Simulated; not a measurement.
# Formation energy of O_i in LiMgVO₄

An O interstitial, placed in a void with 5 neighbours (O_i) in LiMgVO₄ (Cmcm), in a supercell of 56 atoms. The energies are PBEsol results of an electronic-structure code. Formation energies are given with chemical potentials of the pure elements. For O this is the O-rich limit, where the defect costs the least; other conditions shift all charge states alike. The solid line is the lowest formation energy, dotted lines continue each charge state, and the slope is the charge.

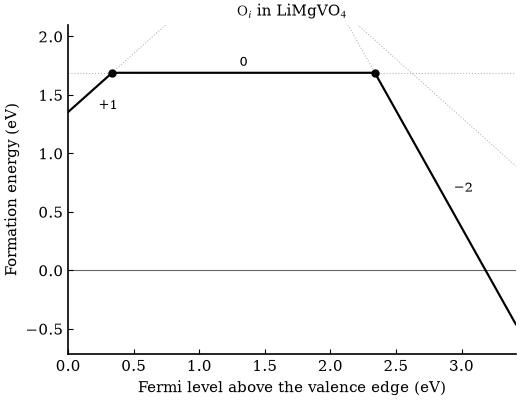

**Which charge state is the lowest with the Fermi level 2.7 eV above the valence edge, and what does the defect cost there?** −2, at 0.97 eV.

**Where is the level ε(+1/0)?** 0.33 eV above the valence edge, which is 3.08 eV below the conduction edge.

**Does it act as a donor or an acceptor when the Fermi level is in the middle of the gap?** Neither: it is neutral there.

Where a line runs below zero the crystal would take up the defect until the Fermi level has moved. Charge states from +1 to −2 were run. Only this site was run; in some charge states another one may be lower. The corrections for finite cell size reach 0.56 eV. PBEsol gives a gap of 3.41 eV, probably less than the measured one, and it can misplace deep levels by an eV or more. The host's structure is taken as given; whether LiMgVO₄ has it at room conditions isn't tested.

Values given without a source come from calculations.

Wall times in the study that this comes from, which may hold more runs than are used here, all on 4 threads of Intel Xeon 6975P-C (Granite Rapids), shared host:

| run | level | formula | atoms | charge | k-mesh | cutoff | runs | wall time |
| --- | --- | --- | --- | --- | --- | --- | --- | --- |
| relaxation of atoms | PBEsol | Li8Mg8V8O33 | 57 | -2 to 0 | 1×1×1 | 420 eV | 2 | 54 to 68 s each |
| relaxation of atoms | PBEsol, spin-polarised | Li8Mg8V8O33 | 57 | -2 to +1 | 1×1×1 | 420 eV | 4 | 98 s to 2.1 min each |
| relaxation of atoms | PBEsol | LiMgVO4 | 28 | 0 | 1×1×2 | 420 eV | 1 | 2.6 s |
| SCF and bands | PBEsol | LiMgVO4 | 14 | 0 | 6×6×5 | 420 eV | 2 | 8.8 to 9.1 s each |
| SCF, from a saved state | PBEsol | Li8Mg8V8O33 | 57 | -2 to 0 | 2×2×2 | 420 eV | 6 | 17 to 27 s each |
| SCF and fields at the nuclei, from a saved state | PBEsol, spin-polarised | Li8Mg8V8O33 | 57 | -2 to +1 | 2×2×2 | 420 eV | 4 | 41 to 57 s each |
| SCF | PBEsol | LiMgVO4 | 28 | 0 | 2×2×4 | 420 eV | 1 | 5.4 s |
| place-levels (post-processing) | PBEsol | Li8Mg8V8O33 | 57 | 0 | – | – | 1 | 0.45 s |

Each time is that of one step. Some steps read the files of earlier runs, which need not all be listed here.
